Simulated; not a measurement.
## Ca: geometry relaxation

Ca (P6₃/mmc, 2 atoms in the cell), computed with DFT PBEsol, scalar-relativistic, plane waves, PAW, no spin polarisation.

The structure was made by swapping elements on the sites of another compound; it need not be a known phase. It belongs to a series of runs on one base structure; here: Zn -> Ca on all its sites, cell and atoms relaxed.

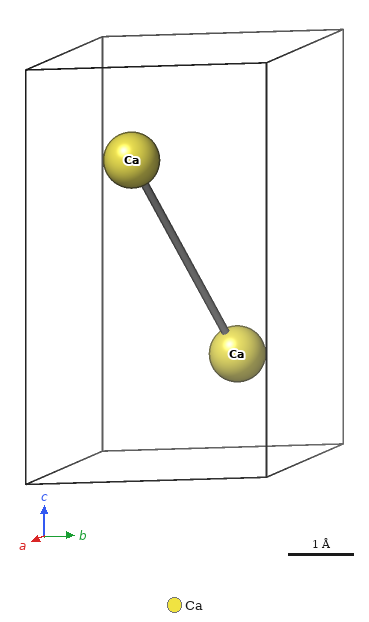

Figure 1. The input geometry (ball-and-stick view of the cell of the calculation, seen slightly off an axis). An atom can appear more than once, as a periodic image.

**Input**
```yaml
crystal:
  lattice:
    - [3.7873982489, 0.0, 0.0]
    - [-1.8936991245, 3.2799830978, 0.0]
    - [0.0, 0.0, 6.4506507194]
  atoms:
    - { symbol: Ca, position: [0.3333333333, 0.6666666667, 0.25] }
    - { symbol: Ca, position: [0.6666666667, 0.3333333333, 0.75] }
basis:
  ecutwfc: 420
kpoints:
  mp_grid: { grid: [12, 12, 8] }
hamiltonian:
  xc: pbesol
scf:
  occupations: { method: gaussian, width: 0.1 }
output:
  forces: true
  stress: true
  eigenvalues: true
relax:
  adjacent_minimum: "off"
  f_tol: 0.01
  max_steps: 60
  cell: { stress_tol: 0.1 }
```

Command:
```bash
dft run input.yaml --threads 1 --pin off --max-ram 2560MiB --backend cpu --events-out ev --progress --plain --runs-dir out
```

**What the program printed**
```
Engine: dft, aarch64-unknown-linux-gnu
Pseudopotentials: kind: paw
Pseudopotential: Ca, paw, valence charge 10, recommended cutoff 420 eV (normal), Ca.paw
Functional definition: PBEsol
  exchange = pbesol_x
  correlation = pbesol_c
Crystal: 2 atoms, lattice volume = 80.134 Å³
Basis set: ecut = 420 eV, 1581 PW (Γ), exchange–correlation on 54×54×90 points (8 copies of the dense FFT grid, shifted against one another)
Bands: 14, of which v1, the nominal top of the filled ones, is band 10 counted from 1 (9 counted from 0)
Symmetry: 24 space group operations
Space group: P63/mmc (ITA 194), of the structure as read, at distance tolerance 4.3e-5 Å
k-points: 95 of 1152
Non-local potential: Ca, projectors of the file, l = 0: 3, l = 1: 2, l = 2: 2
PAW form: soft (Blöchl's): semilocal exchange-correlation on the pseudo side does not see the compensation charge
PAW frozen core: Ca, regenerated for the run's functional, and the local potential with it (the file was generated under x = pbe(κ = 0.804, μ = 0.2195149727645171), c = pbe(β = 0.06672455060314922))
PAW one-centre angular grid: Ca, 110 points (default); XC on 64 Gauss nodes
Initial density: superposition of atomic densities (neutral atoms: chi_scale 0, normalization atom), corrected by the library's trained network
Initial wavefunctions: pseudopotential atomic-orbital guess
Functional: x = pbesol(κ = 0.804, μ = 0.12345679012345678), c = pbesol(β = 0.046)
SCF iter   1: F=—  HF=-3587.456690 eV  |F-HF|=—  |Δ(HF+E_count)|=         —  Δρ=2.66e-3  dr2=7.93e-3  ethr=1.77e-3  ⟨swp⟩=7.1  Hψ=8584  notcnv=0
preconditioner: auto → Kerker (q_TF=auto, 2.165 Å⁻¹)  [metal: Δε(μ)=0.020 eV  Ē_g=2.564 eV  σ=0.100 eV  W_gap=0.11  n_scr=22 (ndim 8)  ℏωp=8.3 eV  f_vac=0.000  D(μ)=2.19/eV (n_scr^D=22)]
SCF iter   2: F=—  HF=-3587.455749 eV  |F-HF|=—  |Δ(HF+E_count)|=   9.41e-4  Δρ=1.46e-3  dr2=2.82e-3  ethr=3.97e-5  ⟨swp⟩=1.3  Hψ=2177  notcnv=0
SCF iter   3: F=—  HF=-3587.455128 eV  |F-HF|=—  |Δ(HF+E_count)|=   6.21e-4  Δρ=3.91e-4  dr2=2.65e-4  ethr=1.41e-5  ⟨swp⟩=2.5  Hψ=1934  notcnv=0
SCF iter   4: F=—  HF=-3587.455068 eV  |F-HF|=—  |Δ(HF+E_count)|=   5.99e-5  Δρ=7.54e-5  dr2=2.09e-6  ethr=1.33e-6  ⟨swp⟩=2.0  Hψ=1484  notcnv=0
SCF iter   5: F=—  HF=-3587.455066 eV  |F-HF|=—  |Δ(HF+E_count)|=   2.47e-6  Δρ=1.52e-5  dr2=3.04e-7  ethr=1.04e-8  ⟨swp⟩=2.0  Hψ=2314  notcnv=0
SCF iter   6: F=-3587.455066 eV  HF=-3587.455066 eV  |F-HF|=7.62e-10  |Δ(HF+E_count)|=   1.71e-8  Δρ=2.68e-6  dr2=7.56e-9  ethr=5.00e-10  ⟨swp⟩=5.2  Hψ=5784  notcnv=0
SCF 1 converged in 6 iterations: F = -3587.455066 eV  dr2 = 7.56e-9
  greatest PAW one-centre occupation: 0.996 electrons in one spin orbital (limit 2), on the Ca atom at site 1 (counted from 0), in its partial waves of l = 0
relax step   1: F+E_penalty+E_count = -3587.45506581 eV  Δ(F+E_penalty+E_count) = +0.000e0 eV  max|allowed force component| = 2.313e-17 eV/Å  Δτ_max = 0.0000 Å  P = +0.305 GPa  Ω = 80.134 Å³  (6 SCF iters, dr2 threshold 1.00e-7 eV, accepted)
Crystal: 2 atoms, lattice volume = 80.799 Å³
Initial density: handed on by an earlier stage of this run
Initial wavefunctions: those handed on with the density
iter 1 solved again at ethr=2.25e-7 eV; its pass at ethr=3.10e-3 eV (dr2=4.50e-5 eV) is discarded
SCF iter   1: F=—  HF=-3587.460733 eV  |F-HF|=—  |Δ(HF+E_count)|=         —  Δρ=2.65e-4  dr2=4.62e-5  ethr=2.25e-7  ⟨swp⟩=3.0  Hψ=11187  notcnv=0
preconditioner: auto → Kerker (q_TF=auto, 2.162 Å⁻¹)  [metal: Δε(μ)=0.009 eV  Ē_g=2.544 eV  σ=0.100 eV  W_gap=0.05  n_scr=22 (ndim 8)  ℏωp=8.3 eV  f_vac=0.000  D(μ)=2.08/eV (n_scr^D=22)]
SCF iter   2: F=—  HF=-3587.460739 eV  |F-HF|=—  |Δ(HF+E_count)|=   6.29e-6  Δρ=1.69e-4  dr2=2.16e-5  ethr=2.25e-7  ⟨swp⟩=1.0  Hψ=1330  notcnv=0
SCF iter   3: F=—  HF=-3587.460744 eV  |F-HF|=—  |Δ(HF+E_count)|=   5.25e-6  Δρ=2.15e-5  dr2=5.48e-7  ethr=1.08e-7  ⟨swp⟩=2.0  Hψ=1908  notcnv=0
SCF iter   4: F=-3587.460744 eV  HF=-3587.460744 eV  |F-HF|=1.04e-9  |Δ(HF+E_count)|=   7.07e-8  Δρ=4.19e-6  dr2=1.80e-8  ethr=1.00e-9  ⟨swp⟩=4.5  Hψ=4611  notcnv=0
SCF 2 converged in 4 iterations: F = -3587.460744 eV  dr2 = 1.80e-8
relax step   2: F+E_penalty+E_count = -3587.46074408 eV  Δ(F+E_penalty+E_count) = -5.678e-3 eV  max|allowed force component| = 1.503e-17 eV/Å  Δτ_max = 0.0000 Å  P = +0.148 GPa  Ω = 80.799 Å³  energy of the carried Pulay correction = -3.317e-6 eV  (4 SCF iters, dr2 threshold 2.00e-7 eV, accepted)
Crystal: 2 atoms, lattice volume = 81.382 Å³
Basis set: ecut = 420 eV, 1617 PW (Γ), exchange–correlation on 54×54×90 points (8 copies of the dense FFT grid, shifted against one another)
iter 1 solved again at ethr=3.63e-7 eV; its pass at ethr=3.10e-3 eV (dr2=7.26e-5 eV) is discarded
SCF iter   1: F=—  HF=-3587.463159 eV  |F-HF|=—  |Δ(HF+E_count)|=         —  Δρ=3.22e-4  dr2=7.75e-5  ethr=3.63e-7  ⟨swp⟩=2.9  Hψ=11239  notcnv=0
preconditioner: auto → Kerker (q_TF=auto, 2.159 Å⁻¹)  [metal: Δε(μ)=0.017 eV  Ē_g=2.545 eV  σ=0.100 eV  W_gap=0.09  n_scr=22 (ndim 8)  ℏωp=8.2 eV  f_vac=0.000  D(μ)=1.90/eV (n_scr^D=10)]
SCF iter   2: F=—  HF=-3587.463169 eV  |F-HF|=—  |Δ(HF+E_count)|=   9.69e-6  Δρ=2.09e-4  dr2=3.75e-5  ethr=3.63e-7  ⟨swp⟩=1.0  Hψ=1330  notcnv=0
SCF iter   3: F=—  HF=-3587.463176 eV  |F-HF|=—  |Δ(HF+E_count)|=   6.86e-6  Δρ=2.89e-5  dr2=8.92e-7  ethr=1.87e-7  ⟨swp⟩=1.9  Hψ=1522  notcnv=0
SCF iter   4: F=-3587.463176 eV  HF=-3587.463176 eV  |F-HF|=3.74e-9  |Δ(HF+E_count)|=   6.99e-8  Δρ=4.74e-6  dr2=2.35e-8  ethr=1.00e-9  ⟨swp⟩=5.0  Hψ=5978  notcnv=0
SCF 3 converged in 4 iterations: F = -3587.463176 eV  dr2 = 2.35e-8
relax step   3: F+E_penalty+E_count = -3587.46317575 eV  Δ(F+E_penalty+E_count) = -2.432e-3 eV  max|allowed force component| = 1.619e-17 eV/Å  Δτ_max = 0.0000 Å  P = +0.029 GPa  Ω = 81.382 Å³  energy of the carried Pulay correction = -6.146e-6 eV  (4 SCF iters, dr2 threshold 2.00e-7 eV, accepted)
Initial wavefunctions: pseudopotential atomic-orbital guess (no wavefunctions were taken with the density)
iter 1 solved again at ethr=8.36e-8 eV; its pass at ethr=3.10e-3 eV (dr2=1.67e-5 eV) is discarded
SCF iter   1: F=—  HF=-3587.463188 eV  |F-HF|=—  |Δ(HF+E_count)|=         —  Δρ=1.07e-5  dr2=2.63e-8  ethr=8.36e-8  ⟨swp⟩=3.3  Hψ=12527  notcnv=0
preconditioner: auto → Kerker (q_TF=auto, 2.159 Å⁻¹)  [metal: Δε(μ)=0.017 eV  Ē_g=2.544 eV  σ=0.100 eV  W_gap=0.09  n_scr=22 (ndim 8)  ℏωp=8.2 eV  f_vac=0.000  D(μ)=1.90/eV (n_scr^D=10)]
SCF iter   2: F=—  HF=-3587.463184 eV  |F-HF|=—  |Δ(HF+E_count)|=   3.32e-6  Δρ=5.71e-6  dr2=1.07e-8  ethr=1.31e-10  ⟨swp⟩=2.0  Hψ=2226  notcnv=0
SCF iter   3: F=—  HF=-3587.463184 eV  |F-HF|=—  |Δ(HF+E_count)|=   5.20e-8  Δρ=7.02e-7  dr2=5.46e-10  ethr=5.35e-11  ⟨swp⟩=2.2  Hψ=2116  notcnv=0
SCF iter   4: F=-3587.463184 eV  HF=-3587.463184 eV  |F-HF|=2.24e-10  |Δ(HF+E_count)|=  1.46e-10  Δρ=3.50e-7  dr2=4.34e-11  ethr=1.00e-12  ⟨swp⟩=4.5  Hψ=4940  notcnv=0
SCF 4 converged in 4 iterations: F = -3587.463184 eV  dr2 = 4.34e-11
relax step   4: F+E_penalty+E_count = -3587.46318438 eV  Δ(F+E_penalty+E_count) = -8.622e-6 eV  max|allowed force component| = 1.041e-17 eV/Å  Δτ_max = 0.0000 Å  P = +0.029 GPa  Ω = 81.382 Å³  stress off target by 3.47e-2 GPa  SCF on the basis re-selected at this cell (its energy is not comparable with the rows above)  (4 SCF iters)
```

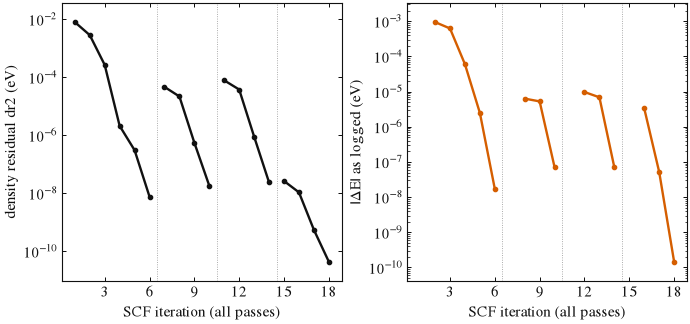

Figure 2. Convergence of the self-consistent field: density residual dr2 and size of the energy change against the SCF iteration. The dotted lines part the SCF passes of the relaxation: geometry steps, rejected trials and re-solves on a re-selected basis. The passes take 6, 4, 4 and 4 iterations.

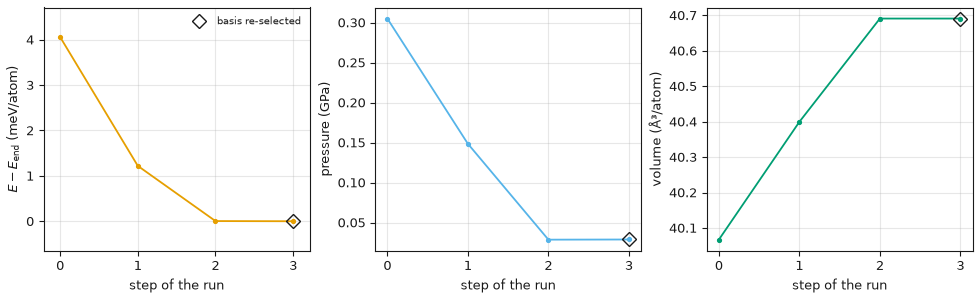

Figure 3. Progress of the relaxation, step by step (the first geometry is step 0 here and step 1 in the log).

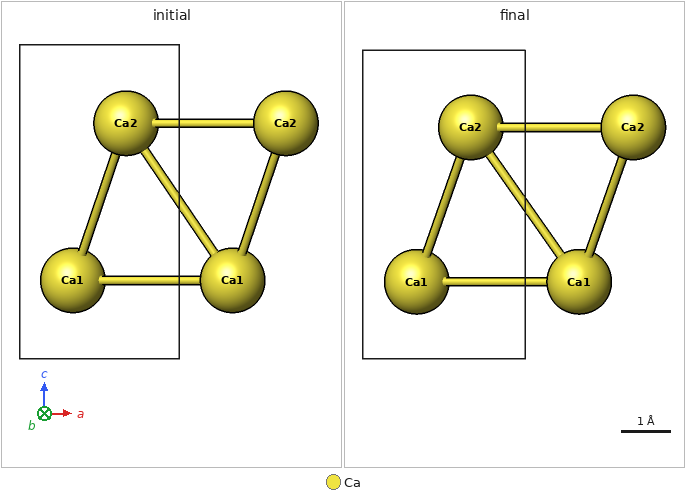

Figure 4. Before (left) and after (right) the relaxation, at one scale (ball-and-stick view of the cell of the calculation, repeated 2 × 1 × 1, along the b axis). After 2 geometry steps the energy has fallen by 4.1 meV per atom. All forces vanish by symmetry, so only the cell relaxes. Pressure: 0.30 GPa at the start and 0.03 GPa at the end. No atom moves by more than 0.005 Å relative to the cell. Cell: a = b 3.787 → 3.851 Å (+1.7 %), c 6.451 → 6.337 Å (−1.8 %). Volume +1.6 %. Distances before and after: Ca1–Ca1 3.787 → 3.851 Å, Ca1–Ca2 3.897 → 3.871 Å. The space group stays P6_3/mmc (No. 194). A last SCF at the same geometry on a re-selected plane-wave basis shifts the energy by next to nothing (0.0 meV per atom). (Atoms are counted from 1 in the order of the input.)

```
basis re-selected at this cell: Δ(F+E_penalty+E_count) = -8.622e-6 eV, ΔP = +0.000 GPa vs the last step (what re-selecting the basis moved, of the pressure what is left beyond the Pulay correction that the steps carried, after the strain that the cell walked since its last selection, with what the two solves' SCF thresholds leave and, on support functions, any second-order correction that the steps lacked; it is no measure of the basis error at this ecutwfc). This SCF's stress stands 3.47e-2 GPa from its target on what of the cell is left free (relax.cell.stress_tol is 1.00e-1 GPa) and its largest allowed force component is 1.04e-17 eV/Å (relax.f_tol is 1.00e-2 eV/Å): within both
SCF converged after 4 iterations
Free energy (F): -3587.463184 eV
Harris-Foulkes:  -3587.463184 eV  (|F-HF|=2.24e-10)
Internal energy: -3587.453698 eV  (E = F + TS)
E sigma→0 (E₀):  -3587.458441 eV
Entropy (-TS):   -0.009486 eV (-4.743 meV/atom)
Fermi energy:    5.193202 eV
--- Per-component energies (eV) ---
  E_band       = -343.497429
  E_kinetic    = 551.048789
  E_local      = -1676.210206  (includes V_loc(G=0)·N_el)
  E_nonlocal   = 129.472555
  E_hartree    = 559.181071
  E_xc         = -268.603736
  E_vxc        = -336.544068  (∫ρ·V_xc dr)
  E_paw        = -1673.448915  (= ΣΔE_a)
  E_vpaw       = -129.626546  (= ΣTr[D̂ρ^β])
  E_aug_tail   = -0.000011  (compensation charges beyond the density's cutoff)
  E_ewald      = -1209.130834
  E_core_change = 0.237589  (= ΣΔE_core)
  E_smearing   = -0.009486  (= −TS)
  E_closure    = 0.000000  (closes the sum)
  Σ components = -3587.463184   (vs F -3587.463184, Δ=0.00e0)
--- Forces (eV/Å), atoms counted from 1 ---
  atom   1  Ca     0.00000000    -0.00000000     0.00000000
  atom   2  Ca    -0.00000000     0.00000000     0.00000000
  max |Σ_I F_I| component: 2.31e-18 eV/Å
--- Stress (GPa, compression-positive) ---
        0.025897      -0.000000       0.000000
       -0.000000       0.025897       0.000000
        0.000000       0.000000       0.034744
  P = ⅓ Tr σ = 0.0288 GPa (0.288 kbar)
--- Band table (eV; the first three rows and the last of 95) ---
  k-point 0: bands = ["-36.6256", "-36.6096", "-17.7676", "-17.6381", "-17.6381", "-17.6169", "-17.6169", "-17.6101", "1.0313", "4.0806", "4.9670", "7.4568", "7.4980", "7.4980"]
  k-point 1: bands = ["-36.6250", "-36.6102", "-17.7617", "-17.6373", "-17.6373", "-17.6178", "-17.6178", "-17.6162", "1.0996", "3.7507", "5.2513", "7.3906", "7.4778", "7.4778"]
  k-point 2: bands = ["-36.6232", "-36.6120", "-17.7449", "-17.6350", "-17.6350", "-17.6336", "-17.6200", "-17.6200", "1.3018", "3.1778", "5.7074", "7.2008", "7.4471", "7.4471"]
  k-point 94: bands = ["-36.6048", "-36.6048", "-17.7424", "-17.7424", "-17.7145", "-17.7145", "-17.6424", "-17.6424", "5.3050", "5.3050", "5.5621", "5.5621", "5.6604", "5.6604"]
--- Relaxed structure (3 steps of the walk, 3 accepted, 1 SCFs on fresh bases) ---
  F+E_penalty+E_count = -3587.46318438 eV   max|allowed force component| = 1.041e-17 eV/Å   (the final SCF, on the basis selected at the relaxed cell)
  cell:  # Å, volume = 81.3816 Å³
    - [3.850821716843819, 2.935083863534359e-11, 0.0]
    - [-1.9254108584473282, 3.334909432216878, 0.0]
    - [0.0, 0.0, 6.337075204811447]
  atoms:
    - { symbol: Ca, position: [0.33333333333333326, 0.6666666666666666, 0.25] }
    - { symbol: Ca, position: [0.6666666666666665, 0.3333333333333333, 0.75] }
```

**Trajectory as extended XYZ (Å, eV, eV/Å), 4 frames, from step=1 to step=4**
```
2
Lattice="3.7874 0.0000 0.0000 -1.8937 3.2800 0.0000 0.0000 0.0000 6.4507" Properties=species:S:1:pos:R:3:forces:R:3 step=1 energy=-3587.45507 pressure_GPa=0.30
Ca    0.0000    2.1867    1.6127    0.0000   0.0000   0.0000
Ca    1.8937    1.0933    4.8380    0.0000   0.0000   0.0000
2
Lattice="3.8171 0.0000 0.0000 -1.9086 3.3057 0.0000 0.0000 0.0000 6.4032" Properties=species:S:1:pos:R:3:forces:R:3 step=2 energy=-3587.46074 pressure_GPa=0.15
Ca    0.0000    2.2038    1.6008    0.0000   0.0000   0.0000
Ca    1.9086    1.1019    4.8024    0.0000   0.0000   0.0000
2
Lattice="3.8508 0.0000 0.0000 -1.9254 3.3349 0.0000 0.0000 0.0000 6.3371" Properties=species:S:1:pos:R:3:forces:R:3 step=3 energy=-3587.46318 pressure_GPa=0.03
Ca    0.0000    2.2233    1.5843    0.0000   0.0000   0.0000
Ca    1.9254    1.1116    4.7528    0.0000   0.0000   0.0000
2
Lattice="3.8508 0.0000 0.0000 -1.9254 3.3349 0.0000 0.0000 0.0000 6.3371" Properties=species:S:1:pos:R:3:forces:R:3 step=4 energy=-3587.46318 pressure_GPa=0.03
Ca    0.0000    2.2233    1.5843    0.0000   0.0000   0.0000
Ca    1.9254    1.1116    4.7528    0.0000   0.0000   0.0000
```

**Key numbers**

```csv
quantity,value
outcome,converged
space group (tolerance 0.01 Å),P6₃/mmc (194)
electrons treated,20
free energy,−3587.4632 eV
Fermi energy,5.193 eV
gap on the k-point mesh,none (metallic)
pressure,0.03 GPa
final volume,81.38 Å³
largest force (length of the vector) at the end,under 0.001 eV/Å
final cell,"a = 3.851 Å, b = 3.851 Å, c = 6.337 Å, α = 90.00°, β = 90.00°, γ = 120.00°"
hardware,"1 thread of Arm Neoverse V1, 24 GiB of memory available, shared host"
wall time,21 s
peak memory,0.38 GiB
```
